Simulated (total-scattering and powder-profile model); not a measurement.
# Ni₃Bi₂S₂: the same powder, randomly packed and textured

Ni₃Bi₂S₂ in the trigonal space group R3̄m, a = 5.819 Å and c = 13.252 Å (computed by DFT). The lines were simulated for Cu Kα₁ radiation, once for crystallites that point in all directions alike and once for a sample with a preferred orientation. Lines that stand closer than their width are drawn as one, and each pattern is scaled to its own strongest.

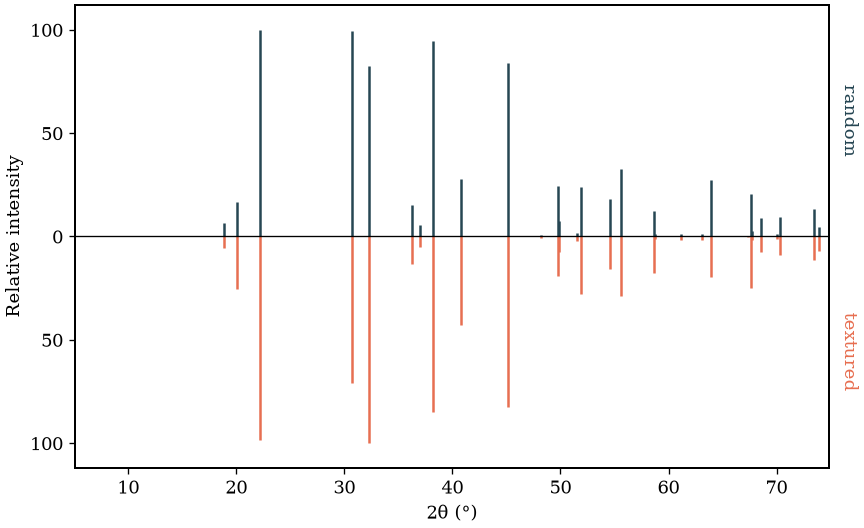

The clearest sign is the peak at 30.7°, (110): 99 % of the strongest in the random powder, 71 % in the textured one. The texture follows the March–Dollase function with parameter 1.5, over 1: crystallites lie mostly with (111) planes (on hexagonal axes) standing on the sample's surface, as needles do, and reflections of planes near to (111) lose. The run says nothing on whether this crystal structure is the stable one.
